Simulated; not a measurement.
# V_N-V_Al in AlN (F-43m), charge −2, part 2 of 2

Aim: the structure, spin and electronic states of V_N-V_Al in AlN (F-43m) with charge −2. The model is a cell of 54 host atoms with 1 N and 1 Al taken out.

Plane-wave PAW DFT, r2SCAN; relaxation and single points of a defect supercell at fixed charge in a uniform background.

So far: Starting point; Relaxing the atoms, r2SCAN.

## Step 2: Relaxing the atoms, r2SCAN (continued)

Level of this step: plane-wave PAW DFT, r2SCAN; relaxation of all atoms of a defect supercell at fixed charge in a uniform background.

The steps of the relaxation:

| step | energy less that of the first step (eV) | largest force component (eV/Å) |
| --- | --- | --- |
| 1 | 0.0000 | 2.3893 |
| 2 | -1.9989 | 1.1508 |
| 3 | -2.3064 | 1.4826 |
| 4 | -2.6428 | 0.2580 |
| 5 | -2.6845 | 0.3062 |
| 6 | -1.4210 | 2.6795 |
| 7 | -2.7157 | 0.1887 |
| 8 | -2.7193 | 0.1810 |
| 9 | -2.7278 | 0.0510 |
| 10 | -2.7289 | 0.0336 |
| 11 | -2.7300 | 0.0134 |

Relaxation step 6 was tried and not accepted.

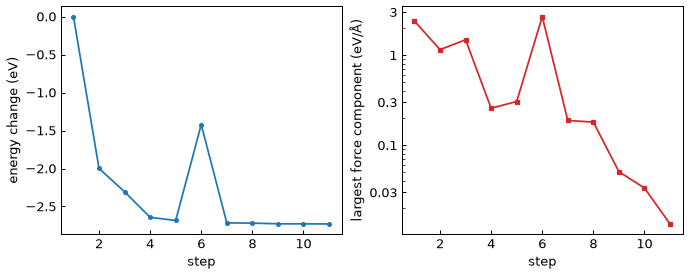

Energy and largest force along the relaxation.

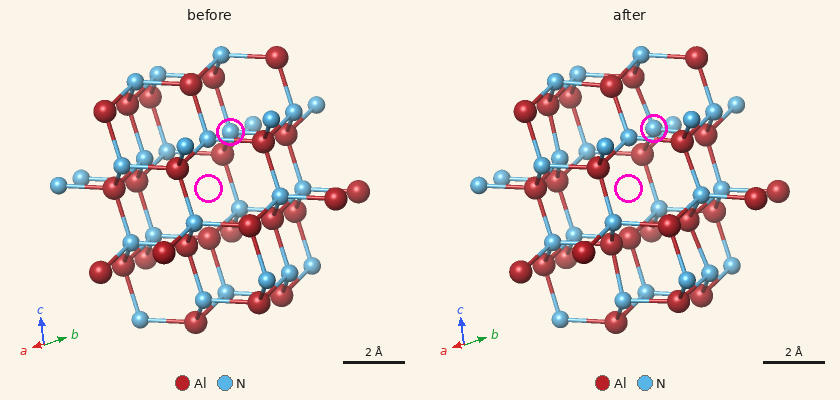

Before and after: the atoms that start within 5 Å of the centre. N12, which moves most, is ringed if it is among them. A ring with no atom in it marks the empty centre.

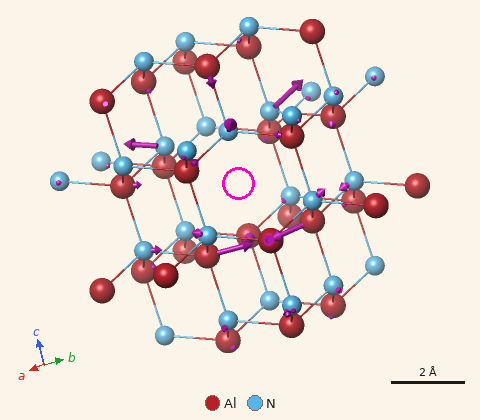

Displacements in the relaxation from the typed sites near the centre, exaggerated, the mean shift taken out; the longest in the cell stands for 0.21 Å. A ring marks the centre wherever it is empty.

The atoms that moved most (Å, from the sites as typed, ahead of the random displacement, the mean shift of all atoms taken out):

| atom | dx | dy | dz | length |
| --- | --- | --- | --- | --- |
| N12 | 0.120 | -0.123 | -0.123 | 0.212 |
| Al31 | -0.120 | 0.120 | 0.027 | 0.172 |
| N24 | -0.101 | 0.091 | -0.101 | 0.169 |
| Al43 | 0.120 | -0.117 | 0.019 | 0.169 |
| N28 | 0.086 | 0.079 | 0.101 | 0.154 |
| Al49 | -0.028 | -0.027 | -0.056 | 0.068 |
| Al25 | -0.042 | -0.039 | 0.026 | 0.063 |
| Al27 | 0.018 | 0.026 | 0.054 | 0.063 |

The largest force component ends at 0.0134 eV/Å, within the tolerance of 0.02 eV/Å. The energy fell by 2.73 eV, counted from the randomly displaced start.

The atoms nearest to the centre after the run:

| atom | distance (Å) |
| --- | --- |
| Al43 | 2.286 |
| Al31 | 2.292 |
| Al27 | 2.343 |
| N28 | 2.514 |
| N24 | 2.539 |
| N12 | 2.581 |
| N16 | 3.188 |
| Al39 | 3.191 |
| N38 | 3.191 |
| Al45 | 3.197 |
| Al33 | 3.208 |
| Al17 | 3.215 |
| Al23 | 3.225 |
| N10 | 3.225 |
| N22 | 3.230 |
| Al11 | 3.240 |

## Step 3: Single point on the relaxed structure

The relaxed structure is kept and the sampling changed to a 2×2×2 shifted mesh. This run also reports how far each state near the gap is spread, and the spin density at the nuclei.

The sampling is now a 2×2×2 shifted mesh.

qm2_M2.point/input.yaml reads:

```yaml
crystal:
  checkpoint: "../qm2_M2.relax.run"
  host: checkpoint
total_charge: -2
basis:
  ecutwfc: 500
  xc_grid: 2
hamiltonian:
  xc: r2scan
kpoints:
  mp_grid: { grid: [2, 2, 2], shift: [0.5, 0.5, 0.5] }
magnetization:
  spin_polarized: true
  initial_magnetization: 2
  spin_locking: { lock_magnetization: hard }
scf:
  occupations: { method: fermi_dirac, width: 0.01 }
  max_iter: 60
output:
  forces: true
  eigenvalues: true
  charged_corrections:
    epsilon: 4.64
    static_epsilon: 8.52
    defect_position: [0.375, 0.375, 0.541667]
  eigenstates: { localisation: true }
  populations: true
  efg: {}
checkpoint:
  read: "../qm2_M2.relax.run"
  write: "../qm2_M2.point.run"
  compress: false
  write_wavefunctions: false
  write_every: 100000
```

Run with:

```
$ dft run input.yaml --threads 4 --pin off --max-ram 7536MiB --backend cpu --events-out ev --progress --plain --runs-dir out
```

Numbers of over 12 decimals in the logs are rounded to 6 here.

Output:

```text
[...]
crystal.checkpoint: the structure is that of <dir>, a `relax` run, at its step 11: its result, under r2scan at a charge of -2 e; 52 atoms read, 0 with a starting moment; crystal.structure_sha256 for this input is
[...]
Crystal: 52 atoms, lattice volume = 563.217 Å³
Basis set: ecut = 500 eV, 14331 PW (Γ), exchange–correlation on 144×144×144 points (8 copies of the dense FFT grid, shifted against one another)
Bands: 158, of which v1, the nominal top of the filled ones, is band 105 counted from 1 (104 counted from 0)
Symmetry: 1 space group operations
[...]
k-points: 4 of 8 (time reversal used)
[...]
Stability of the state it starts from, as read at its close in the collinear treatment: not read, because the mixer in use, unlike msr1, does not test its closes by its own steps (another_mixer); its run was given moments
Starting moments: Σ|m| = 2 μB on 52 of 52 sites; this step starts from the density that it was given
[...]
SCF iter  15: F=-24113.112307 eV  HF=-24113.112307 eV  |F-HF|=2.36e-9  |Δ(HF+E_count)|=   2.90e-8  Δρ=1.08e-6 (↑6.41e-7 ↓1.08e-6)  dr2=1.30e-8  dr2_τ=1.70e-10  dr2_m=9.66e-10  M=2.000 μB ∫|m|=2.190 μB  ethr=3.45e-11  ⟨swp⟩=3.6  Hψ=2850  notcnv=0
SCF 1 converged in 15 iterations: F = -24113.112307 eV  dr2 = 1.30e-8
[...]
this state was not tested for a lower state beside it, because the mixer in use, unlike msr1, does not test its closes by its own steps (another_mixer; see scf.mixing.algorithm and scf.lower_state_search)
SCF converged after 15 iterations
Magnetization: 2.0000 μB (106.0000 up, 104.0000 down)
Absolute magnetization: 2.1984 μB (∫|ρ↑−ρ↓|, with the PAW one-centre terms)
[...]
Per-site moments (μB) at R_I (Å): [(0.000508326, 0.779198), (-0.000717011, 0.777814), (0.000788789, 0.777935), [... 49 left out ...]
Free energy (F): -24113.112307 eV
[...]
Internal energy: -24113.112200 eV  (E = F + TS)
E sigma→0 (E₀):  -24113.112254 eV
Entropy (-TS):   -0.000107 eV (-0.002 meV/atom)
Fermi energy:    8.836320 (↑ 10.255926, ↓ 7.748766) eV
[...]
--- Forces (eV/Å), atoms counted from 1 ---
  atom   1  Al     0.03718475     0.04196207     0.09359951
  atom   2  N      0.02304783     0.01289205    -0.10855714
  [... 9 atoms left out ...]
  atom  12  N     -0.11068228     0.06309017    -0.00699795
  [... 3 atoms left out ...]
  atom  16  N     -0.05677709    -0.00601980     0.09273028
  [... 7 atoms left out ...]
  atom  24  N      0.06149942    -0.12108482     0.00012505
  [... 2 atoms left out ...]
  atom  27  Al    -0.02712587    -0.02682223    -0.01428234
  atom  28  N     -0.14596735    -0.15663044    -0.07186497
  [... 2 atoms left out ...]
  atom  31  Al     0.04053363    -0.16040209     0.00157914
  [... 6 atoms left out ...]
  atom  38  N      0.00632824    -0.05396203     0.09201622
  atom  39  Al     0.03912798     0.00203830    -0.30451264
  [... 3 atoms left out ...]
  atom  43  Al    -0.15345750     0.06265184    -0.00295790
  [... 1 atom left out ...]
  atom  45  Al    -0.19669679     0.22006055     0.12696864
  [... 7 atoms left out ...]
  max |Σ_I F_I| component: 4.05e-2 eV/Å
--- PAW observables at the nuclei: V_zz in 10²¹ V/m², potentials from the cell's mean, atoms counted from 1 ---
  [... 22 lines on atoms farther from the defect left out ...]
  atom  12  N  V_zz =    +5.334627   η = 0.0124   by run symmetry: allowed
            electrostatic potential = -516.172283 V   contact ρ = 1410.982809 e/Å³   contact ρ_s (e/Å³): all electrons +0.583901, valence +1.120734
  [... 6 lines on atoms farther from the defect left out ...]
  atom  16  N  V_zz =    +1.427448   η = 0.3743   by run symmetry: allowed
[...]
atom  24  N  V_zz =    +1.758078   η = 0.1065   by run symmetry: allowed
[...]
atom  27  Al V_zz =    +0.747019   η = 0.9476   by run symmetry: allowed
[...]
atom  28  N  V_zz =    -0.462718   η = 0.1990   by run symmetry: allowed
[...]
atom  31  Al V_zz =    +1.605641   η = 0.1676   by run symmetry: allowed
[...]
atom  38  N  V_zz =    +1.430917   η = 0.3463   by run symmetry: allowed
[...]
atom  39  Al V_zz =    -1.719502   η = 0.4433   by run symmetry: allowed
[...]
atom  43  Al V_zz =    +1.687115   η = 0.1343   by run symmetry: allowed
[...]
atom  45  Al V_zz =    -2.348355   η = 0.0688   by run symmetry: allowed
[...]
--- Charged-cell corrections in eV (Makov–Payne, q = -2.000 e, ε = 4.640 of the electrons, 8.520 with the ions) ---
[...]
E_corr1          = +2.170758  (monopole, q²α_M/2εL)
  F Makov-Payne    = n/a  (the rows are of the electrons' constant alone; dft place-levels tells what screens the charge)
[...]
--- Band table (eV; the first three rows and the last of 8) ---
[...]
[... further k-points left out ...]
--- Löwdin populations: 52 sites ---
  site symbol       q [e]    m [muB]
     0     Al      1.8893     0.0041
     1      N      6.0825    -0.0001
  [... 9 atoms left out ...]
    11      N      5.9073     0.5393
  [... 3 atoms left out ...]
    15      N      6.0563     0.0083
  [... 7 atoms left out ...]
    23      N      6.0187     0.2692
  [... 2 atoms left out ...]
    26     Al      2.2172     0.2065
    27      N      6.0816     0.1101
  [... 2 atoms left out ...]
    30     Al      2.2321     0.1402
  [... 6 atoms left out ...]
    37      N      6.0553     0.0073
    38     Al      1.9090    -0.0055
  [... 3 atoms left out ...]
    42     Al      2.2344     0.1386
  [... 1 atom left out ...]
    44     Al      1.9027     0.0024
  [... 7 atoms left out ...]
  spilling = 0.009097 (of n_electrons = 210.000000)
```

Wall time 2 min (4 threads of Arm Neoverse V1, shared host); peak memory 2.9 GiB; 7.8 min of CPU time.

The column dr2 measures how far the density is from self-consistency, as an energy; F and HF (Harris–Foulkes) agree once it is small.

Under r2SCAN at a 2×2×2 shifted mesh the largest force component on this structure is 0.30 eV/Å, so it isn't at rest in these settings.

From eigenstates.tsv, first k-point; energies on the run's zero. The participation number counts the atoms that a state is spread over, of 52; bands count from 0.

| spin | band | energy (eV) | occupation | participation | largest share on | share |
| --- | --- | --- | --- | --- | --- | --- |
| down | 98 | 6.033 | 1.00 | 17.3 | N28 | 0.17 |
| down | 99 | 6.109 | 1.00 | 22.1 | N28 | 0.12 |
| down | 100 | 6.126 | 1.00 | 22.6 | N24 | 0.10 |
| down | 101 | 6.379 | 1.00 | 7.4 | N28 | 0.26 |
| down | 102 | 7.028 | 1.00 | 10.5 | Al43 | 0.17 |
| down | 103 | 7.625 | 1.00 | 4.7 | N28 | 0.41 |
| down | 104 | 8.012 | 0.00 | 3.6 | N12 | 0.42 |
| down | 105 | 10.943 | 0.00 | 18.7 | Al43 | 0.12 |
| down | 106 | 11.401 | 0.00 | 31.4 | Al27 | 0.09 |
| down | 107 | 11.433 | 0.00 | 47.0 | Al3 | 0.04 |
| down | 108 | 11.638 | 0.00 | 45.6 | Al27 | 0.04 |
| up | 100 | 6.058 | 1.00 | 19.2 | N28 | 0.14 |
| up | 101 | 6.101 | 1.00 | 26.8 | N52 | 0.08 |
| up | 102 | 6.621 | 1.00 | 13.5 | N28 | 0.15 |
| up | 103 | 6.878 | 1.00 | 6.5 | N24 | 0.33 |
| up | 104 | 7.206 | 1.00 | 4.6 | N28 | 0.41 |
| up | 105 | 9.827 | 1.00 | 12.2 | Al43 | 0.15 |
| up | 106 | 11.159 | 0.00 | 17.8 | Al27 | 0.15 |
| up | 107 | 11.355 | 0.00 | 46.0 | Al3 | 0.04 |
| up | 108 | 11.575 | 0.00 | 45.7 | Al27 | 0.04 |
| up | 109 | 11.686 | 0.00 | 42.1 | Al31 | 0.05 |
| up | 110 | 11.847 | 0.00 | 43.1 | Al31 | 0.04 |

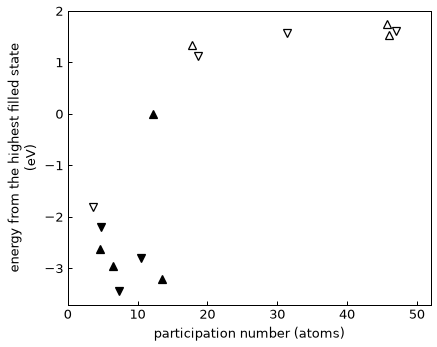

States next to the filling edge at the first k-point: energy against spread. Filled marks are occupied, open marks empty; triangles up and down are the spins.

Under r2SCAN at the first k-point of a 2×2×2 shifted mesh, the highest filled state is spin up, spread over 12 of 52 atoms, and the lowest empty one, 1.82 eV below it, is spin down, spread over 4 of 52 atoms.

Löwdin populations of the atoms near the centre, and their excess over far atoms of the same element, which can also hold differences between inequivalent host sites (the log counts sites from 0):

| atom | distance from the centre (Å) | electrons | excess |
| --- | --- | --- | --- |
| Al43 | 2.29 | 2.234 | 0.337 |
| Al31 | 2.29 | 2.232 | 0.335 |
| Al27 | 2.34 | 2.217 | 0.320 |
| N28 | 2.51 | 6.082 | 0.006 |
| N24 | 2.54 | 6.019 | -0.057 |
| N12 | 2.58 | 5.907 | -0.168 |
| N16 | 3.19 | 6.056 | -0.019 |
| Al39 | 3.19 | 1.909 | 0.012 |

The largest moments in the atoms' spheres: N12 0.36, N24 0.18, N28 0.07, N52 0.05, N42 0.04, N32 0.04 μB.

Isotropic hyperfine couplings from the contact spin densities (Fermi contact term with core polarisation, no dipolar part), the largest:

| atom | isotope | distance from the centre (Å) | contact spin density (e/Å³) | A (MHz) |
| --- | --- | --- | --- | --- |
| Al27 | 27Al | 2.34 | 1.83 | 158.1 |
| Al31 | 27Al | 2.29 | 0.230 | 19.9 |
| Al43 | 27Al | 2.29 | 0.191 | 16.5 |
| N12 | 14N | 2.58 | 0.584 | 14.0 |
| N44 | 14N | 3.26 | 0.554 | 13.3 |
| N32 | 14N | 3.26 | 0.546 | 13.1 |
| Al17 | 27Al | 3.22 | -0.128 | -11.1 |
| Al11 | 27Al | 3.24 | -0.127 | -11.0 |
| Al9 | 27Al | 4.98 | 0.119 | 10.3 |
| Al21 | 27Al | 4.98 | 0.117 | 10.1 |

From the caveats of place-levels on the r2SCAN run of this state at a 2×2×2 shifted mesh, each cut to its opening words:

- charge −2 (2 μB): it parts from the run at its places by a charge that spreads by about 2.1 Å along one vector (1.3 Å or more is wide), by its potential at epsilon 4.64, taken [...]
- charge −2 (2 μB): the host's ions (past the first shell or, of a walk that freed a part, those that it held) aren't shown at rest: they stand up to 0.066 Å off their sites, 0.48 [...]
- charge −2 (2 μB): its moments are held at its close (magnetization.spin_locking), by a field of 1.028 eV a Bohr magneton, and its energy and levels are of the state that this [...]
- charge −2 (2 μB): flagged: stability check not made

## Step 4: Summary of results

```
charge                                                                 : −2
total moment                                                           : 2.00 μB, locked in the input
energy over the lowest state of this charge, uncorrected               : 2.50 eV
energy gained in the first finished relaxation of this state as set up : 2.73 eV, from the randomly displaced start
largest displacement from the ideal sites                              : 0.21 Å
atoms nearest to the centre                                            : Al 2.29, Al 2.29, Al 2.34, N 2.51, N 2.54, N 2.58 Å
correction by place-levels, image charge and alignment (r2SCAN)        : 2.05 eV
highest filled state at the first k-point                              : spin up, spread over 12 of 52 atoms
lowest empty state at the first k-point                                : 1.82 eV below it, spin down, spread over 4 of 52 atoms
```

At charge −2 the cell relaxes by 2.73 eV from its start (a figure that depends in part on that start) in its first finished relaxation; after the last one (r2SCAN) atoms stand up to 0.21 Å from the ideal sites; at the first k-point the highest filled state is spread over 12 of 52 atoms and the lowest empty one lies 1.82 eV below it. place-levels (r2SCAN) holds charge −2 at 0 μB (lowest) and 2 μB (2.43 eV over the lowest), and puts (−1/−2) at 2.45 eV above the valence top, with a gap of 3.93 eV. Another run of this charge, with another spin or start, lies 2.50 eV lower under r2SCAN at a 2×2×2 shifted mesh, so this is not the ground state. The energy fell by 2.730 eV from the randomly displaced start; against the sites as typed, N12 ends farthest off, by 0.21 Å, once the mean shift is taken out. Limits: r2SCAN makes the gap too small and tends to spread out bound carriers; force components of up to 0.30 eV/Å remain in a run at the final settings.

[Logs are printed without paths, hosts, clocks, repeated set-up lines and the standing remarks that a program may print on its own settings, such as how far it seeks lower states.]

[Hosts, paths, dates, database ids (printed as entryN), source tags and the programs' standing remarks are cut or masked in the printed files.]

[A defect's name tells the site on which it was built; relaxed atoms can leave that site.]

[For some hosts the program warned that the k-mesh of the response run may be too coarse for force constants and the static dielectric constant; such warnings are not shown here.]
